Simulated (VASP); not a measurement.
# A slab model of the (0 0 1) face of TiS2, part 4 of 4

How does the (0 0 1) face of TiS2 behave as a surface? The start is a cell from a database of measured crystal structures.

VASP 6.6.1, plane waves and PAW; the level of theory is named at each step.

So far. Step 4 (Potential and states of the slab): The vacuum level lies 5.78 eV above the Fermi level at the upper face; both faces agree, as the slab has next to no dipole. Step 5 (The slab in a field, field -0.2): Energy at zero smearing: -39.52894 eV.

The database entry behind the starting cell is an old determination (1949), so it need not match the best structure at ambient conditions.

## Step 6: The slab in a field, field -0.1

Level of this step: PBE, no spin polarisation; plane waves and PAW (S, Ti) (VASP).

Input file INCAR:

```
SYSTEM = TiS2
PREC = Normal
ENCUT = 300
EDIFF = 1E-06
NELM = 120
ISMEAR = 0
SIGMA = 0.05
LREAL = .FALSE.
ALGO = Fast
GGA = PE
NBANDS = 22
LORBIT = 11
LWAVE = .FALSE.
LCHARG = .FALSE.
KPAR = 2
IDIPOL = 3
LDIPOL = .TRUE.
DIPOL = 0.5 0.5 0.513
EFIELD = -0.1
LVHAR = .TRUE.
```

Input file POSCAR:

```
TiS2
1.0
    3.4120005726      0.0000000000      0.0000000000
   -1.7060002863      2.9548791736      0.0000000000
    0.0000000000      0.0000000000     23.5425000000
S Ti
4 2
Direct
    0.6666666700      0.3333333300      0.3185727900
    0.3333333300      0.6666666700      0.4395242600
    0.6666666700      0.3333333300      0.5873173448
    0.3333333300      0.6666666700      0.7081886582
    0.0000000000      0.0000000000      0.3790485300
    0.0000000000      0.0000000000      0.6476689774
```

Input file KPOINTS:

```
Automatic mesh
0
Gamma
9 9 1
0 0 0
```

PAW data sets: S and Ti (PBE family, release 64).

Started as:

```sh
mpirun -np 2 vasp_std
```

Output:

```text
[... set-up lines as in an earlier step ...]
 entering main loop
       N       E                     dE             d eps       ncg     rms          rms(c)
DAV:   1     0.224232267072E+03    0.22423E+03   -0.85171E+03   528   0.750E+02
DAV:   2    -0.757346372188E+01   -0.23181E+03   -0.22378E+03   730   0.214E+02
DAV:   3    -0.459953727010E+02   -0.38422E+02   -0.37002E+02   696   0.940E+01
DAV:   4    -0.474192160714E+02   -0.14238E+01   -0.14189E+01   662   0.211E+01
DAV:   5    -0.474694827485E+02   -0.50267E-01   -0.50256E-01   686   0.398E+00    0.250E+01
RMM:   6    -0.409745257389E+02    0.64950E+01   -0.54023E+01   566   0.408E+01    0.919E+00
RMM:   7    -0.403952800995E+02    0.57925E+00   -0.13994E+01   535   0.276E+01    0.110E+01
RMM:   8    -0.403385926575E+02    0.56687E-01   -0.54480E+00   551   0.106E+01    0.630E+00
RMM:   9    -0.395365202630E+02    0.80207E+00   -0.29853E+00   594   0.103E+01    0.257E+00
RMM:  10    -0.395201135913E+02    0.16407E-01   -0.57833E-01   643   0.404E+00    0.942E-01
RMM:  11    -0.395380374373E+02   -0.17924E-01   -0.28263E-01   681   0.220E+00    0.878E-01
RMM:  12    -0.395195268145E+02    0.18511E-01   -0.60599E-02   586   0.150E+00    0.195E-01
RMM:  13    -0.395207755212E+02   -0.12487E-02   -0.17864E-02   661   0.552E-01    0.167E-01
RMM:  14    -0.395210921923E+02   -0.31667E-03   -0.37373E-03   639   0.374E-01    0.147E-01
RMM:  15    -0.395214619983E+02   -0.36981E-03   -0.18436E-03   630   0.256E-01    0.112E-01
RMM:  16    -0.395212088908E+02    0.25311E-03   -0.67597E-04   645   0.149E-01    0.105E-01
RMM:  17    -0.395208992470E+02    0.30964E-03   -0.45821E-04   651   0.100E-01    0.575E-02
RMM:  18    -0.395212108096E+02   -0.31156E-03   -0.22318E-04   632   0.890E-02    0.713E-02
RMM:  19    -0.395211009297E+02    0.10988E-03   -0.68324E-05   659   0.412E-02    0.440E-02
RMM:  20    -0.395211436230E+02   -0.42693E-04   -0.65423E-05   640   0.386E-02    0.114E-02
RMM:  21    -0.395211891542E+02   -0.45531E-04   -0.28489E-05   640   0.209E-02    0.211E-02
RMM:  22    -0.395212123623E+02   -0.23208E-04   -0.99420E-06   558   0.167E-02    0.125E-02
RMM:  23    -0.395212336891E+02   -0.21327E-04   -0.26763E-06   486   0.104E-02    0.702E-03
RMM:  24    -0.395212757508E+02   -0.42062E-04   -0.36580E-06   488   0.911E-03    0.342E-03
RMM:  25    -0.395212911295E+02   -0.15379E-04   -0.12598E-06   402   0.690E-03    0.403E-03
RMM:  26    -0.395212992758E+02   -0.81463E-05   -0.89174E-07   382   0.527E-03    0.257E-03
RMM:  27    -0.395213029294E+02   -0.36536E-05   -0.39123E-07   347   0.392E-03    0.152E-03
RMM:  28    -0.395213035456E+02   -0.61616E-06   -0.14718E-07   284   0.232E-03
   1 F= -.39521304E+02 E0= -.39519678E+02  d E =-.325096E-02
```

Wall time 9.2 s (2 MPI ranks of AMD EPYC 9R45, shared host); peak memory 0.27 GiB; 17 s of CPU time.

OUTCAR, selected parts (step 6):

```text
   NELECT =      32.0000    total number of electrons

 dipolmoment           0.000000      0.000000     -0.061567 electrons x Angstroem

 E-fermi :  -1.1347

 k-point     1 :       0.0000    0.0000    0.0000
  band No.  band energies     occupation
    ...
     10      -3.8852      2.00000
     11      -2.8354      2.00000
     12      -2.1830      2.00000
     13      -1.1186      0.64831
     14      -1.1184      0.64361
     15      -1.0952      0.26367
     16      -1.0950      0.26089
     17      -0.7525      0.00000
     18      -0.7525      0.00000
     19      -0.7485      0.00000
    ...

  Total       -0.7455926     -0.7455926     -0.2621975      0.0000000      0.0000000     -0.0000000
  in kB       -5.0328125     -5.0328125     -1.7698553      0.0000000      0.0000000     -0.0000000
  external PRESSURE =      -3.9451601 kB  Pullay stress =       0.0000000 kB

 POSITION                                       TOTAL-FORCE (eV/Angst)
 -----------------------------------------------------------------------------------
      1.70600      0.98496      7.50000         0.000000      0.000000      0.001693
     -0.00000      1.96992     10.34750        -0.000000     -0.000000     -0.041209
      1.70600      0.98496     13.82692        -0.000000      0.000000      0.005877
     -0.00000      1.96992     16.67253        -0.000000      0.000000     -0.025773
      0.00000      0.00000      8.92375        -0.000000      0.000000      0.033118
      0.00000      0.00000     15.24775        -0.000000      0.000000      0.026294
 -----------------------------------------------------------------------------------
    total drift:                               -0.000002     -0.000000     -0.006989

  FREE ENERGIE OF THE ION-ELECTRON SYSTEM (eV)
  ---------------------------------------------------
  free  energy   TOTEN  =       -39.5213035456 eV

  energy  without entropy=      -39.5180525872  energy(sigma->0) =      -39.51967807

 vacuum level on the upper side and lower side of the slab         5.216         4.061

[... 8 parts as in an earlier step ...]

[... 9 further parts left out ...]
```

Numbers from this step:

| Property | Result |
| --- | --- |
| electronic cycles | 28 |
| free energy (TOTEN) | -39.52 eV |
| energy at zero smearing | -39.52 eV |
| Fermi energy | -1.135 eV |
| dipole moment | 0, 0, -0.06157 e·Å |

The planar average of the electrostatic potential oscillates, so the rows of the table below give means over windows of 2.5 Å about each position, cut where the curve ends. Its maxima inside the range that stand out by 2 % of the span (Å: eV): 5.2: 5.61, 8.4: -3.28, 9.4: -3.26, 12.1: 5.42, 14.7: -3.27, 15.8: -3.23. Its minima: 0.7: 5.20, 7.5: -11.9, 8.9: -3.76, 10.4: -11.8, 13.9: -11.9, 15.2: -3.74, 16.6: -11.9.

Zero at the Fermi level. Planar average of the electrostatic potential against height; means over each step:

| height (Å) | planar average of the electrostatic potential (eV) |
| --- | --- |
| 0.0 | 5.44 |
| 2.5 | 5.37 |
| 5.0 | 5.51 |
| 7.5 | -4.39 |
| 10.0 | -5.48 |
| 12.5 | 1.88 |
| 15.0 | -5.62 |
| 17.5 | -1.06 |
| 20.0 | 6.01 |
| 22.5 | 6.25 |

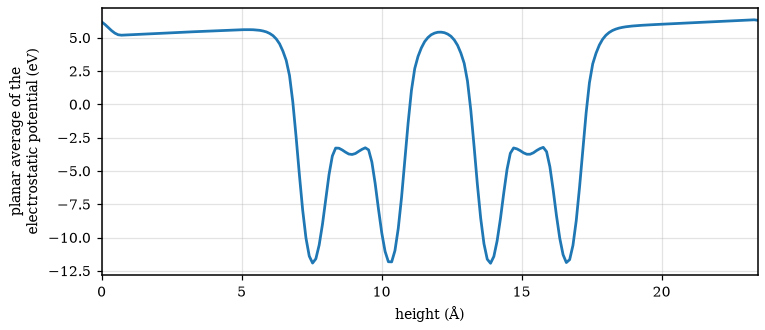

Planar average of the electrostatic potential, plotted against height.

Energy at zero smearing: -39.51968 eV.

## Step 7: The slab in a field, field 0.1

Changes to INCAR since step 6:

```diff
@@ -18,3 +18,3 @@
 DIPOL = 0.5 0.5 0.513
-EFIELD = -0.1
+EFIELD = 0.1
 LVHAR = .TRUE.
```

POSCAR is that of step 6.

KPOINTS is that of step 6.

Started as:

```sh
mpirun -np 2 vasp_std
```

Output:

```text
[... set-up lines as in an earlier step ...]
 entering main loop
       N       E                     dE             d eps       ncg     rms          rms(c)
DAV:   1     0.224142833636E+03    0.22414E+03   -0.85079E+03   528   0.750E+02
DAV:   2    -0.786572760424E+01   -0.23201E+03   -0.22356E+03   762   0.214E+02
DAV:   3    -0.460918990566E+02   -0.38226E+02   -0.36939E+02   696   0.942E+01
DAV:   4    -0.474282465283E+02   -0.13363E+01   -0.13206E+01   664   0.206E+01
[...]
RMM:  27    -0.395213504623E+02   -0.61806E-05   -0.53989E-07   315   0.257E-03    0.155E-03
RMM:  28    -0.395213522797E+02   -0.18174E-05   -0.25975E-07   308   0.231E-03    0.157E-03
RMM:  29    -0.395213528143E+02   -0.53462E-06   -0.75130E-08   215   0.165E-03
   1 F= -.39521353E+02 E0= -.39519727E+02  d E =-.325141E-02
```

Run time: 9.2 s. Hardware: 2 MPI ranks; peak memory 0.27 GiB.

OUTCAR, selected parts (step 7):

```text
  Total       -0.7450046     -0.7450046     -0.2614133     -0.0000000      0.0000000      0.0000000
  in kB       -5.0288434     -5.0288434     -1.7645614     -0.0000000      0.0000000      0.0000000
  external PRESSURE =      -3.9407494 kB  Pullay stress =       0.0000000 kB

 POSITION                                       TOTAL-FORCE (eV/Angst)
 -----------------------------------------------------------------------------------
      1.70600      0.98496      7.50000         0.000000      0.000000      0.021412
     -0.00000      1.96992     10.34750        -0.000000      0.000000     -0.030963
      1.70600      0.98496     13.82692        -0.000000      0.000000      0.016110
     -0.00000      1.96992     16.67253         0.000000     -0.000000     -0.006236
      0.00000      0.00000      8.92375        -0.000000      0.000000      0.003125
      0.00000      0.00000     15.24775        -0.000000      0.000000     -0.003448
 -----------------------------------------------------------------------------------
    total drift:                               -0.000003     -0.000002     -0.007001

  FREE ENERGIE OF THE ION-ELECTRON SYSTEM (eV)
  ---------------------------------------------------
  free  energy   TOTEN  =       -39.5213528143 eV

  energy  without entropy=      -39.5181014043  energy(sigma->0) =      -39.51972711

[... 2 parts as in an earlier step ...]

[... 1 further part left out ...]
[key lines of the parts left out:]
E-fermi :  -1.1432
```

The planar average of the electrostatic potential oscillates, so the rows of the table below give means over windows of 2 Å about each position, cut where the curve ends. Its maxima inside the range that stand out by 2 % of the span (Å: eV): 0.7: 6.36, 8.4: -3.27, 9.4: -3.25, 12.1: 5.42, 14.7: -3.27, 15.8: -3.24, 19.0: 5.62. Its minima: 7.5: -11.9, 8.9: -3.75, 10.4: -11.8, 13.9: -11.9, 15.3: -3.75, 16.6: -11.9.

Zero at the Fermi level. Planar average of the electrostatic potential against height; means over each step:

| height (Å) | planar average of the electrostatic potential (eV) |
| --- | --- |
| 0 | 6.07 |
| 2 | 6.23 |
| 4 | 6.03 |
| 6 | 4.34 |
| 8 | -6.71 |
| 10 | -6.60 |
| 12 | 4.33 |
| 14 | -6.19 |
| 16 | -6.54 |
| 18 | 3.22 |
| 20 | 5.54 |
| 22 | 5.35 |

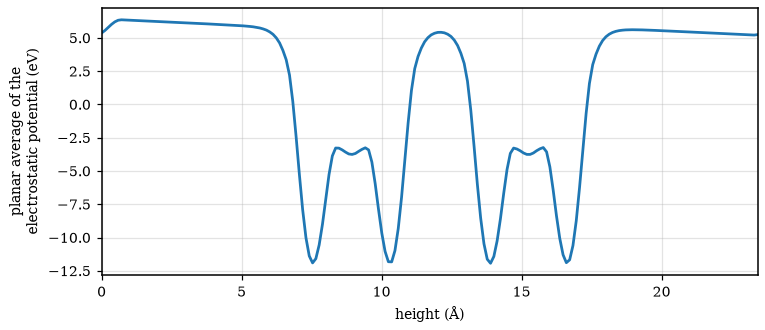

Planar average of the electrostatic potential, plotted against height.

Energy at zero smearing: -39.51973 eV.

## Step 8: Side by side

Times are for 2 MPI ranks of AMD EPYC 9R45, shared host. The runs compared:

| no. | field | electronic cycles | pressure (GPa) | time | memory (GiB) |
| --- | --- | --- | --- | --- | --- |
| 1 | -0.2 | 29 | -0.3941 | 9.8 s | 0.28 |
| 2 | -0.1 | 28 | -0.3945 | 9.2 s | 0.27 |
| 3 | 0.1 | 29 | -0.3941 | 9.2 s | 0.27 |

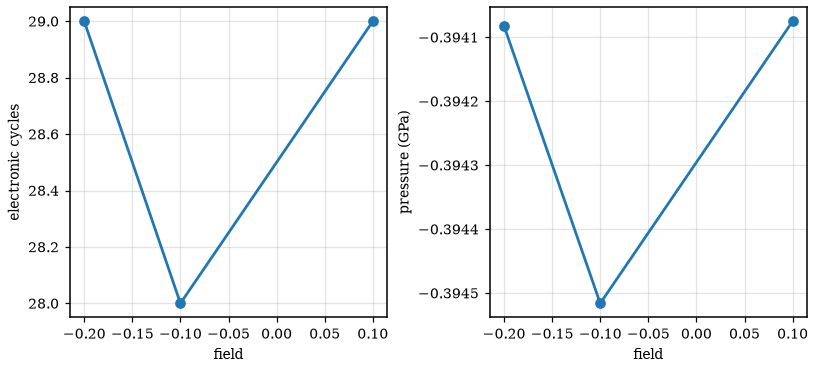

The series as plots.

The planar average of the electrostatic potential (-0.2) oscillates, so the rows of the table below give means over windows of 1 Å about each position, cut where the curve ends. Its maxima inside the range that stand out by 2 % of the span (Å: eV): 5.4: 5.49, 8.4: -3.28, 9.4: -3.26, 12.1: 5.42, 14.7: -3.27, 15.8: -3.22. Its minima: 0.7: 4.62, 7.5: -11.9, 8.9: -3.76, 10.4: -11.8, 13.9: -11.9, 15.2: -3.74, 16.6: -11.9.

The runs together. The planar average of the electrostatic potential by height; means over each step:

| height (Å) | -0.2 (eV) | -0.1 (eV) | 0.1 (eV) |
| --- | --- | --- | --- |
| 0 | 5.71 | 5.74 | 5.82 |
| 1 | 4.70 | 5.24 | 6.32 |
| 2 | 4.87 | 5.32 | 6.23 |
| 3 | 5.07 | 5.42 | 6.13 |
| 4 | 5.27 | 5.52 | 6.03 |
| 5 | 5.45 | 5.60 | 5.91 |
| 6 | 5.07 | 5.13 | 5.26 |
| 7 | -3.88 | -3.86 | -3.83 |
| 8 | -7.34 | -7.34 | -7.33 |
| 9 | -3.54 | -3.53 | -3.52 |
| 10 | -8.56 | -8.56 | -8.56 |
| 11 | -1.50 | -1.50 | -1.50 |
| 12 | 5.22 | 5.22 | 5.22 |
| 13 | 0.947 | 0.946 | 0.944 |
| 14 | -9.50 | -9.50 | -9.50 |
| 15 | -3.62 | -3.62 | -3.63 |
| 16 | -5.89 | -5.90 | -5.91 |
| 17 | -6.39 | -6.40 | -6.42 |
| 18 | 4.89 | 4.83 | 4.73 |
| 19 | 6.02 | 5.88 | 5.60 |
| 20 | 6.26 | 6.02 | 5.54 |
| 21 | 6.46 | 6.12 | 5.45 |
| 22 | 6.66 | 6.22 | 5.35 |
| 23 | 6.84 | 6.31 | 5.25 |

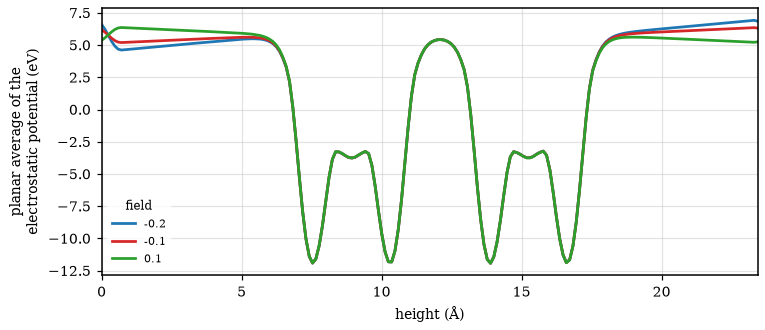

Planar average of the electrostatic potential, plotted against height.

## Step 9: Derived quantities

This step: slab, PBE; plane waves and PAW (VASP 6.6.1).

No new run; the numbers come from the runs before.

Numbers from this step:

| Item | Value |
| --- | --- |
| polarisability per area of the slab or monolayer | 0.8831 Å |

VASP counts both for electrons: a positive EFIELD is a field along -c, and a positive dipole, in electrons times A, points along -c. Field, by row:

| EFIELD (eV/Å) | dipole along z (e Å) | energy change (eV) |
| --- | --- | --- |
| -0.2 | -0.1234 | -0.01233 |
| -0.1 | -0.06157 | -0.00307 |
| 0 | 2.51e-4 | 0 |
| 0.1 | 0.06207 | -0.003119 |

The polarisability is the slope of the dipole against the field, as a volume for each unit of area.

## Step 10: Slab, bad settings

This step: PBE, no spin polarisation; plane waves and PAW (S, Ti) (VASP 6.6.1).

As a lesson, the run is repeated with a fault in its input.

Input file INCAR:

```
SYSTEM = TiS2
PREC = Normal
ENCUT = 300
EDIFF = 1E-06
NELM = 92
ISMEAR = 0
SIGMA = 0.05
LREAL = .FALSE.
ALGO = Damped
GGA = PE
NBANDS = 22
LORBIT = 11
LWAVE = .FALSE.
LCHARG = .FALSE.
KPAR = 2
IDIPOL = 3
LDIPOL = .TRUE.
DIPOL = 0.5 0.5 0.513
LVHAR = .TRUE.
LVACPOTAV = .TRUE.
TIME = 4
```

Input file POSCAR:

```
TiS2
1.0
    3.4120005726      0.0000000000      0.0000000000
   -1.7060002863      2.9548791736      0.0000000000
    0.0000000000      0.0000000000     23.5425000000
S Ti
4 2
Selective dynamics
Direct
    0.6666666700      0.3333333300      0.3185727900  F F F
    0.3333333300      0.6666666700      0.4395242600  F F F
    0.6666666700      0.3333333300      0.5873173448  T T T
    0.3333333300      0.6666666700      0.7081886582  T T T
    0.0000000000      0.0000000000      0.3790485300  F F F
    0.0000000000      0.0000000000      0.6476689774  T T T
```

KPOINTS is that of step 7.

Started as:

```sh
mpirun -np 2 vasp_std
```

Output:

```text
[... set-up lines as in an earlier step ...]
 entering main loop
       N       E                     dE             d eps       ncg     rms           ort
DAV:   1     0.356794683331E+03    0.35679E+03   -0.79981E+03   264   0.781E+02
DAV:   2     0.100015229013E+03   -0.25678E+03   -0.24236E+03   264   0.252E+02
DAV:   3     0.632914077031E+01   -0.93686E+02   -0.86680E+02   264   0.134E+02
DAV:   4    -0.285043278040E+02   -0.34833E+02   -0.31613E+02   264   0.878E+01
[...]
DMP:  90     0.109354325584E+04   -0.11686E+03   -0.44693E+10   264   0.970E+09  -0.857E+09
DMP:  91     0.102609027389E+04   -0.67453E+02   -0.41054E+09   264   0.891E+08  -0.788E+08
DMP:  92     0.220207932922E+04    0.11760E+04    0.50587E+10   264  -0.110E+10   0.970E+09
 final diagonalization occupied
 -----------------------------------------------------------------------------
|                                                                             |
|           W    W    AA    RRRRR   N    N  II  N    N   GGGG   !!!           |
|           W    W   A  A   R    R  NN   N  II  NN   N  G    G  !!!           |
|           W    W  A    A  R    R  N N  N  II  N N  N  G       !!!           |
|           W WW W  AAAAAA  RRRRR   N  N N  II  N  N N  G  GGG   !            |
|           WW  WW  A    A  R   R   N   NN  II  N   NN  G    G                |
|           W    W  A    A  R    R  N    N  II  N    N   GGGG   !!!           |
|                                                                             |
|     The minimum charge density times volume of the cell along the axis      |
|     of the dipole correction is larger 1E-1, which could mean that your     |
|     workfunction is not accurate as there is no field free region in        |
|     your cell. Please consider either increasing the size of your cell      |
|     along the dipole correction (vacuum dimension) or perhaps               |
|     increasing the precision of your calculation.                           |
|                                                                             |
 -----------------------------------------------------------------------------

 [... a notice as in an earlier step ...]

 -----------------------------------------------------------------------------
|                                                                             |
|           W    W    AA    RRRRR   N    N  II  N    N   GGGG   !!!           |
|           W    W   A  A   R    R  NN   N  II  NN   N  G    G  !!!           |
|           W    W  A    A  R    R  N N  N  II  N N  N  G       !!!           |
|           W WW W  AAAAAA  RRRRR   N  N N  II  N  N N  G  GGG   !            |
|           WW  WW  A    A  R   R   N   NN  II  N   NN  G    G                |
|           W    W  A    A  R    R  N    N  II  N    N   GGGG   !!!           |
|                                                                             |
|     The electronic self-consistency was not achieved in the given           |
|     number of steps (NELM). The forces and other quantities evaluated       |
|     might not be reliable so examine the results carefully. If you find     |
|     spurious results, we suggest increasing NELM, if you were close to      |
|     convergence or switching to a different ALGO or adjusting the           |
|     density mixing parameters otherwise.                                    |
|                                                                             |
 -----------------------------------------------------------------------------

   1 F= 0.22020793E+04 E0= 0.22020811E+04  d E =-.351788E-02
 -----------------------------------------------------------------------------
|                                                                             |
|           W    W    AA    RRRRR   N    N  II  N    N   GGGG   !!!           |
|           W    W   A  A   R    R  NN   N  II  NN   N  G    G  !!!           |
|           W    W  A    A  R    R  N N  N  II  N N  N  G       !!!           |
|           W WW W  AAAAAA  RRRRR   N  N N  II  N  N N  G  GGG   !            |
|           WW  WW  A    A  R   R   N   NN  II  N   NN  G    G                |
|           W    W  A    A  R    R  N    N  II  N    N   GGGG   !!!           |
|                                                                             |
|     The minimum charge density times volume of the cell along the axis      |
|     of the dipole correction is larger 1E-1, which could mean that your     |
|     workfunction is not accurate as there is no field free region in        |
|     your cell. Please consider either increasing the size of your cell      |
|     along the dipole correction (vacuum dimension) or perhaps               |
|     increasing the precision of your calculation.                           |
|                                                                             |
 -----------------------------------------------------------------------------

 [... a notice as in an earlier step ...]
```

Wall time 18 s (2 MPI ranks); peak memory 0.31 GiB.

OUTCAR, selected parts (step 10):

```text
 dipolmoment           0.000000      0.000000    -39.660215 electrons x Angstroem

 k-point     1 :       0.0000    0.0000    0.0000
  band No.  band energies     occupation
    ...
     13    -115.2593      2.00000
     14     -96.7266      2.00000
     15     -86.7947      2.00000
     16     -86.1585      2.00000
     17     -53.4895      2.00000
     18     -43.5164      0.00000
     19     -31.8178      0.00000
     20     -22.8446      0.00000
     21     -16.5139      0.00000
     22      -8.0703      0.00000

  Total     4147.5485731   4147.5485731  -4458.8529278      0.0000000      0.0000000     -0.0000000
  in kB    27996.3014881  27996.3014882 -30097.6320486      0.0000000      0.0000000     -0.0000000
  external PRESSURE =    8631.6569759 kB  Pullay stress =       0.0000000 kB

 POSITION                                       TOTAL-FORCE (eV/Angst)
 -----------------------------------------------------------------------------------
      1.70600      0.98496      7.50000         0.000000     -0.000000   -656.986413
     -0.00000      1.96992     10.34750         0.000000     -0.000000     98.963567
      1.70600      0.98496     13.82692        -0.000000      0.000000    175.775681
     -0.00000      1.96992     16.67253         0.000000     -0.000000    277.802731
      0.00000      0.00000      8.92375         0.000000      0.000000   -210.977120
      0.00000      0.00000     15.24775        -0.000000      0.000000    315.421553
 -----------------------------------------------------------------------------------
    total drift:                                0.000014      0.000043    670.904853

  FREE ENERGIE OF THE ION-ELECTRON SYSTEM (eV)
  ---------------------------------------------------
  free  energy   TOTEN  =      2202.0793292151 eV

  energy  without entropy=     2202.0828470937  energy(sigma->0) =     2202.08108815

[... 8 parts as in an earlier step ...]

[... 11 further parts left out ...]
```

EDIFF was not reached within NELM cycles, so the run counts as unconverged.

The fault in the input: damping step far too long (ALGO = "Damped" and TIME = 4.0). Lower TIME to 0.4 or under.

## Step 11: Outcome

| Property | Result |
| --- | --- |
| work function of the clean slab | 5.78 eV |
| polarisability per area of the slab or monolayer | 0.883 Å |

The work function is 5.78 eV at both faces. The atom that ends on top (S) moved outwards by 0.63 Å. The surface energy came out under 0.02 J/m² against an unrelaxed bulk reference and is left out as unreliable. The cell in the plane was kept as given and was not relaxed here.

[Lines on the potential files, build, host, timing and source positions are cut from VASP's logs without a mark.]

[Logs are printed without paths, hosts, clocks, repeated set-up lines and the standing remarks that a program may print on its own settings, such as how far it seeks lower states.]

[Hosts, paths, dates, database ids (printed as entryN), source tags and the programs' standing remarks are cut or masked in the printed files.]

[Runs that stopped without an error message from VASP are left out.]

[In band tables of VASP the shares of atoms and orbitals are scaled to a sum of 1 inside the atoms' spheres.]
